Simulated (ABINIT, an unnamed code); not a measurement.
# SnS (Pnma): G0W0 with ABINIT, start to end

How does a plane-wave GW calculation on SnS (Pnma) run from the first input to the gap?

Method: PBE and many-body steps on it, plane waves, in ABINIT 10.8.3.

**The experiments to reproduce.**

- Gap 1.29 eV: direct gap from Tauc plot, p-type film, Tsub 333 C; UV-Vis-IR transmittance, Tauc plot; film (RF-sputtered Cl-containing p-type film without S plasma, 190 nm) on SiO2 glass (“n-type electrical conduction in SnS thin films”, 2021, arxiv:2107.05280).

- Gap 1.05 eV: indirect optical gap; diffuse reflectance UV-Vis spectroscopy; ceramic (sintered textured pellet) (“Topotactic anion-exchange in thermoelectric nanostructured layered tin chalcogenides with reduced selenium content”, 2018, pmc:5939836).

- Gap 1.07 eV: experimental band gap of bulk SnS, quoted; ceramic (bulk SnS from earlier work) (quoted in “Enhanced Thermoelectric Performance of Tin(II) Sulfide Thin Films Prepared by Aerosol Assisted Chemical Vapor Deposition”, 2023, pmc:10131136).

- Gap 1.28 eV: direct optical gap for light polarized along zigzag (x), Gamma-X valley, Tauc plot; polarized reflection/transmission, direct Tauc plot; 300 K; bulk crystal (“Accessing valley degree of freedom in bulk Tin(II) sulfide at room temperature”, 2018, pmc:5899090).

- Gap 1.09 eV: fundamental indirect gap at room temperature; optical absorption; 300 K; bulk crystal (exfoliated Bridgman single crystal) (“Linear dichroism of the optical properties of SnS and SnSe van der Waals crystals”, 2024, arxiv:2409.17412).

This is a selection; 5 further reports are not listed.

### 1. Starting point

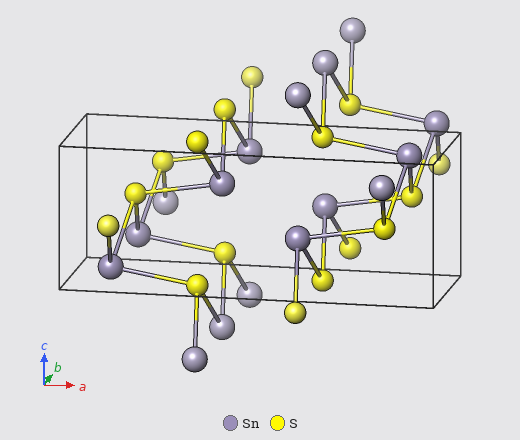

The cell as given, slightly off an axis (tin purple, sulfur yellow). 1×2×1 cells are drawn. Some periodic images of atoms are drawn too.

The cell and positions come from the Crystallography Open Database and are kept as given unless a step says otherwise.

### 2. Ground state

This step: ABINIT 10.8.3; DFT, PBE, plane waves, norm-conserving pseudopotentials.

The ground-state density comes first.

run.abi

```
acell 3*1.0 Angstrom
rprim 
  11.200000000000 0.000000000000 0.000000000000
  0.000000000000 3.987000000000 0.000000000000
  0.000000000000 0.000000000000 4.334000000000
ntypat 2
znucl 50 16
natom 8
typat 1 1 1 1 2 2 2 2
xred 
  0.119400000000 0.250000000000 0.119800000000
  0.380600000000 0.750000000000 0.619800000000
  0.619400000000 0.250000000000 0.380200000000
  0.880600000000 0.750000000000 0.880200000000
  0.850800000000 0.250000000000 0.479300000000
  0.649200000000 0.750000000000 0.979300000000
  0.350800000000 0.250000000000 0.020700000000
  0.149200000000 0.750000000000 0.520700000000
pp_dirpath "pseudos"
pseudos "Sn.upf, S.upf"
ecut 38
ngkpt 2 6 6
nshiftk 1
shiftk 0 0 0
kptopt 1
chksymbreak 0
nband 64
occopt 1
tolvrs 1e-10
nstep 60
prtwf 0
optforces 0
optstress 0
indata_prefix "in"
outdata_prefix "out"
tmpdata_prefix "tmp"
```

On the command line:

```bash
$ OMP_NUM_THREADS=1 mpirun -n 8 abinit run.abi > log
```

Numbers of over 12 decimals in the logs are rounded to 6 here.

Log:

```text
.Version 10.8.3 of ABINIT. v10.8.2 released Aug 2026.

 Symmetries : space group Pn m a (# 62); Bravais oP (primitive ortho.)
================================================================================
 Values of the parameters that define the memory need of the present run
     intxc =       0    ionmov =       0      iscf =       7    lmnmax =       6
     lnmax =       6     mgfft =     120  mpssoang =       3    mqgrid =    5874
     natom =       8  nloc_mem =       1    nspden =       1   nspinor =       1
    nsppol =       1      nsym =       8    n1xccc =    2501    ntypat =       2
    occopt =       1   xclevel =       2
-    mband =          64        mffmem =           1         mkmem =           4
       mpw =       14674          nfft =      259200          nkpt =          32
================================================================================
  Rough estimation (10% accuracy) of disk space for files :
================================================================================

--------------------------------------------------------------------------------
------------- Echo of variables that govern the present computation ------------
--------------------------------------------------------------------------------
 -outvars: echo values of preprocessed input variables --------
            acell      1.8897261259E+00  1.8897261259E+00  1.8897261259E+00 Bohr

      chksymbreak           0
             ecut      3.80000000E+01 Hartree
-          fftalg         312

              ixc     -101130
              kpt      0.00000000E+00  0.00000000E+00  0.00000000E+00
                       5.00000000E-01  0.00000000E+00  0.00000000E+00
                       0.00000000E+00  1.66666667E-01  0.00000000E+00
                       5.00000000E-01  1.66666667E-01  0.00000000E+00
                       0.00000000E+00  3.33333333E-01  0.00000000E+00
                       5.00000000E-01  3.33333333E-01  0.00000000E+00
                       0.00000000E+00  5.00000000E-01  0.00000000E+00
                       5.00000000E-01  5.00000000E-01  0.00000000E+00
                       0.00000000E+00  0.00000000E+00  1.66666667E-01
   [... 21 further rows ...]
                       0.00000000E+00  5.00000000E-01  5.00000000E-01
                       5.00000000E-01  5.00000000E-01  5.00000000E-01
         kptrlatt        2    0    0      0    6    0      0    0    6
          kptrlen      4.23298652E+01
P           mkmem           4
            natom           8
            nband          64
            ngfft         120      45      48
             nkpt          32
            nstep          60
             nsym           8
           ntypat           2
              occ      2.000000  2.000000  2.000000  2.000000  2.000000  2.000000
                       2.000000  2.000000  2.000000  2.000000  2.000000  2.000000
                       2.000000  2.000000  2.000000  2.000000  2.000000  2.000000
                       2.000000  2.000000  2.000000  2.000000  2.000000  2.000000
                       2.000000  2.000000  2.000000  2.000000  2.000000  2.000000
                       2.000000  2.000000  2.000000  2.000000  2.000000  2.000000
                       2.000000  2.000000  2.000000  2.000000  2.000000  2.000000
                       2.000000  2.000000  2.000000  2.000000  2.000000  2.000000
                       2.000000  2.000000  2.000000  2.000000  2.000000  2.000000
                       2.000000  2.000000  0.000000  0.000000  0.000000  0.000000
                       0.000000  0.000000  0.000000  0.000000
        optforces           0
        optstress           0
            prtwf           0
            rprim      1.1200000000E+01  0.0000000000E+00  0.0000000000E+00
[...]
spgroup          62

           tolvrs      1.00000000E-10

             xred      1.1940000000E-01  2.5000000000E-01  1.1980000000E-01
[...]
znucl       50.00000   16.00000

================================================================================

 chkinp: Checking input parameters for consistency.

================================================================================
== DATASET  1 ==================================================================
-   mpi_nproc: 8, omp_nthreads: 1 (-1 if OMP is not activated)

--- !DatasetInfo
iteration_state: {dtset: 1, }
dimensions: {natom: 8, nkpt: 32, mband: 64, nsppol: 1, nspinor: 1, nspden: 1, mpw: 14674, }
cutoff_energies: {ecut:  38.0, pawecutdg:  -1.0, }
electrons: {nelect:   1.12000000E+02, charge:   0.00000000E+00, occopt:   1.00000000E+00, tsmear:   1.00000000E-02, }

 Real(R)+Recip(G) space primitive vectors, cartesian coordinates (Bohr,Bohr^-1):
 R(1)= 21.1649326  0.0000000  0.0000000  G(1)=  0.0472480  0.0000000  0.0000000
 R(2)=  0.0000000  7.5343381  0.0000000  G(2)=  0.0000000  0.1327257  0.0000000
 R(3)=  0.0000000  0.0000000  8.1900730  G(3)=  0.0000000  0.0000000  0.1220990
 Unit cell volume ucvol=  1.3060198E+03 bohr^3
 Angles (23,13,12)=  9.00000000E+01  9.00000000E+01  9.00000000E+01 degrees

 getcut: wavevector=  0.0000  0.0000  0.0000  ngfft= 120  45  48
         ecut(hartree)=     38.000   => boxcut(ratio)=   2.04318

--- Pseudopotential description ------------------------------------------------
- Sn Generated using ONCVPSP code by D. R. Hamann
[...]
nproj     2     2     2
  pspatm : epsatm=    9.04179067
         --- l  ekb(1:nproj) -->
[...]
pspatm: atomic psp has been read  and splines computed

   1.62859931E+04                                ecore*ucvol(ha*bohr**3)
--------------------------------------------------------------------------------

_setup2: Arith. and geom. avg. npw (full set) are   14611.625   14611.605

================================================================================

--- !BeginCycle
iteration_state: {dtset: 1, }
solver: {iscf: 7, nstep: 60, nline: 4, wfoptalg: 0, }
tolerances: {tolvrs: 1.00E-10, }

     iter   Etot(hartree)      deltaE(h)  residm     vres2
 ETOT  1  -926.64692615393    -9.266E+02 3.911E-01 7.414E+02
 ETOT  2  -930.36209346719    -3.715E+00 3.177E-02 2.634E+02
 ETOT  3  -930.39657193977    -3.448E-02 2.449E-02 2.162E+00
 ETOT  4  -930.39678943912    -2.175E-04 1.016E-02 4.850E-01
 ETOT  5  -930.39684771831    -5.828E-05 4.644E-03 3.703E-02
 ETOT  6  -930.39685568153    -7.963E-06 1.442E-03 2.166E-03
 ETOT  7  -930.39685584779    -1.663E-07 2.523E-03 6.428E-05
 ETOT  8  -930.39685585260    -4.810E-09 2.217E-03 1.772E-06
 ETOT  9  -930.39685585285    -2.414E-10 3.731E-04 1.216E-07
 ETOT 10  -930.39685585285    -2.387E-12 6.465E-04 6.745E-09
 ETOT 11  -930.39685585287    -1.864E-11 1.191E-04 1.231E-09
 ETOT 12  -930.39685585285     1.353E-11 1.751E-04 3.864E-11

 At SCF step   12       vres2   =  3.86E-11 < tolvrs=  1.00E-10 =>converged.

--- !ResultsGS
iteration_state: {dtset: 1, }
comment   : Summary of ground state results
lattice_vectors:
- [ 21.1649326,   0.0000000,   0.0000000, ]
- [  0.0000000,   7.5343381,   0.0000000, ]
- [  0.0000000,   0.0000000,   8.1900730, ]
lattice_lengths: [  21.16493,    7.53434,    8.19007, ]
lattice_angles: [ 90.000,  90.000,  90.000, ] # degrees, (23, 13, 12)
lattice_volume:   1.3060198E+03
convergence: {deltae:  1.353E-11, res2:  3.864E-11, residm:  1.751E-04, diffor:  0.000E+00, }
etotal    :  -9.30396856E+02
entropy   :   0.00000000E+00
fermie    :   2.37518445E-01
cartesian_stress_tensor: null
pressure_GPa: null
xred      :
- [  1.1940E-01,   2.5000E-01,   1.1980E-01, Sn]
- [  3.8060E-01,   7.5000E-01,   6.1980E-01, Sn]
- [  6.1940E-01,   2.5000E-01,   3.8020E-01, Sn]
- [  8.8060E-01,   7.5000E-01,   8.8020E-01, Sn]
- [  8.5080E-01,   2.5000E-01,   4.7930E-01,  S]
- [  6.4920E-01,   7.5000E-01,   9.7930E-01,  S]
- [  3.5080E-01,   2.5000E-01,   2.0700E-02,  S]
- [  1.4920E-01,   7.5000E-01,   5.2070E-01,  S]
cartesian_forces: null
force_length_stats: {min: null, max: null, mean: null, }

 Integrated electronic density in atomic spheres:
 ------------------------------------------------
 Atom  Sphere_radius  Integrated_density
[...]
================================================================================

 ----iterations are completed or convergence reached----

 Mean square residual over all n,k,spin=   20.419E-08; max=  17.510E-05
 reduced coordinates (array xred) for    8 atoms
[...]
0.880600000000      0.750000000000      0.880200000000
       0.850800000000      0.250000000000      0.479300000000
       0.649200000000      0.750000000000      0.979300000000
       0.350800000000      0.250000000000      0.020700000000
       0.149200000000      0.750000000000      0.520700000000
 rms dE/dt=  0.0000E+00; max dE/dt=  0.0000E+00; dE/dt below (all hartree)
    1       0.000000000000      0.000000000000      0.000000000000
    2       0.000000000000      0.000000000000      0.000000000000
    3       0.000000000000      0.000000000000      0.000000000000
    4       0.000000000000      0.000000000000      0.000000000000
    5       0.000000000000      0.000000000000      0.000000000000
    6       0.000000000000      0.000000000000      0.000000000000
    7       0.000000000000      0.000000000000      0.000000000000
    8       0.000000000000      0.000000000000      0.000000000000

 cartesian coordinates (angstrom) at end:
    1      1.337280     0.996750     0.519213
    2      4.262720     2.990250     2.686213
    3      6.937280     0.996750     1.647787
    4      9.862720     2.990250     3.814787
    5      9.528960     0.996750     2.077286
    6      7.271040     2.990250     4.244286
    7      3.928960     0.996750     0.089714
    8      1.671040     2.990250     2.256714
 length scales=  1.889726125908  1.889726125908  1.889726125908 bohr
              =  1.000000000000  1.000000000000  1.000000000000 angstroms
 prteigrs : about to open file out_EIG
 Fermi (or HOMO) energy (hartree) =   0.23752   Average Vxc (hartree)=  -0.37072
 Eigenvalues (hartree) for nkpt=  32  k points:
 kpt#   1, nband= 64, wtk=  0.01389, kpt=  0.0000  0.0000  0.0000 (reduced coord)
  -4.51384   -4.51383   -4.51383   -4.51383   -2.88903   -2.88902   -2.88902   -2.88902
  -2.88874   -2.88874   -2.88873   -2.88873   -2.88715   -2.88715   -2.88713   -2.88712
  -0.54386   -0.54320   -0.54306   -0.54277   -0.54258   -0.54237   -0.54237   -0.54226
  -0.54217   -0.54214   -0.54205   -0.54167   -0.54152   -0.54134   -0.54057   -0.54053
  -0.54016   -0.54009   -0.53991   -0.53945   -0.26985   -0.25799   -0.22349   -0.20529
  -0.02695    0.01278    0.03493    0.06697    0.06772    0.10582    0.10951    0.11248
   0.12250    0.12396    0.15043    0.16106    0.16918    0.19561    0.21013    0.21977
   0.27390    0.34707    0.34870    0.35116    0.36259    0.37645    0.39139    0.42337
 prteigrs : prtvol=0 or 1, do not print more k-points.

--- !EnergyTerms
iteration_state     : {dtset: 1, }
comment             : Components of total free energy in Hartree
kinetic             :  3.23234406290417E+02
hartree             :  3.24086225441943E+02
xc                  : -1.20575009056154E+02
Ewald energy        : -4.84491846289142E+02
psp_core            :  1.24699433229705E+01
local_psp           : -9.67280625634487E+02
non_local_psp       : -1.78399499284006E+01
total_energy        : -9.30396855852854E+02
total_energy_eV     : -2.53173882066583E+04
band_energy         : -1.25511334361091E+02

== END DATASET(S) ==============================================================
================================================================================

 -outvars: echo values of variables after computation  --------
           etotal     -9.3039685585E+02
            nband          64
             nkpt          32
          spgroup          62
 [... the other variables as echoed above ...]

 Calculation completed.
```

It took 2.8 min on 8 MPI ranks of AMD EPYC 9R45, shared host; peak memory 1.5 GiB.

Numbers from this step:

```yaml
total_energy: -25317.3882 eV
gap: 0.8438 eV
k_of_the_valence_top: 0.5, 0, 0.5
k_of_the_conduction_bottom: 0, 0.3333, 0
least_direct_gap: 0.9799 eV
```

The gap is indirect, with the least direct gap 0.14 eV higher.

[end of part 1 of 3]

[Paths, hosts, dates, memory and timing lines, banners, echoed tables and standing remarks are left out of the program output.]

[Logs are printed without paths, hosts, clocks, repeated set-up lines and the standing remarks that a program may print on its own settings, such as how far it seeks lower states.]

[Runs of the session that timed out or met a known fault of the program may be left out.]

[Hosts, paths, dates, database ids (printed as entryN), source tags and the programs' standing remarks are cut or masked in the printed files.]

[G0W0 gaps are taken among the corrected bands and points alone; a level outside them can change the order at an edge.]

[Where the unnamed code stands beside ABINIT at settings called matched, ABINIT's density can come from a denser mesh and the files from another edition; pairs whose starting gaps differed by over 0.03 eV were left out, so agreement reads better than it is.]
